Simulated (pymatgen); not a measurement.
# LiVP₂O₇ with part of its P replaced by As

LiVP₂O₇ (space group P2₁, No. 4), a = 4.899 Å, b = 8.320 Å, c = 7.047 Å and β = 108.3° (computed by DFT). Kinematic patterns for Fe Kα radiation (1.9373 Å), with 20 %, 30 % and 40 % of the P atoms replaced at random by As. Each pattern is scaled to its strongest line.

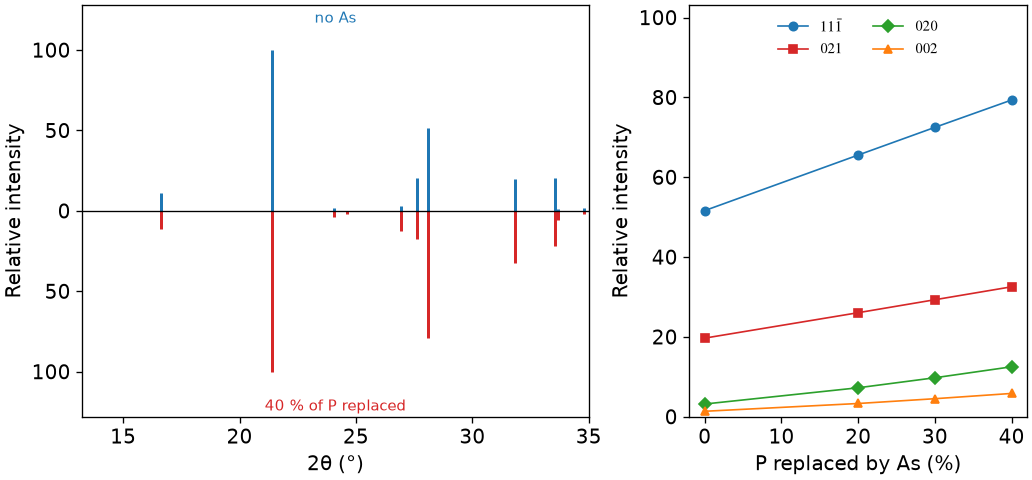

(111̄) at 28.11° changes most, from 52 % of the strongest line to 79 %. As has 33 electrons, P 15, so the site scatters X-rays more strongly, and lines in which it adds to or cancels the other atoms grow or fade. The cell was kept fixed, so the lines stay where they are; in a real solid solution the lattice constants would change too and shift them. The run says nothing on whether this crystal structure is the stable one.

Wall times of the underlying runs (pymatgen, X-ray powder pattern, LiVP2O7): 4 runs, 1.5 to 1.6 s each, on 1 thread of Arm Neoverse V1, shared host.
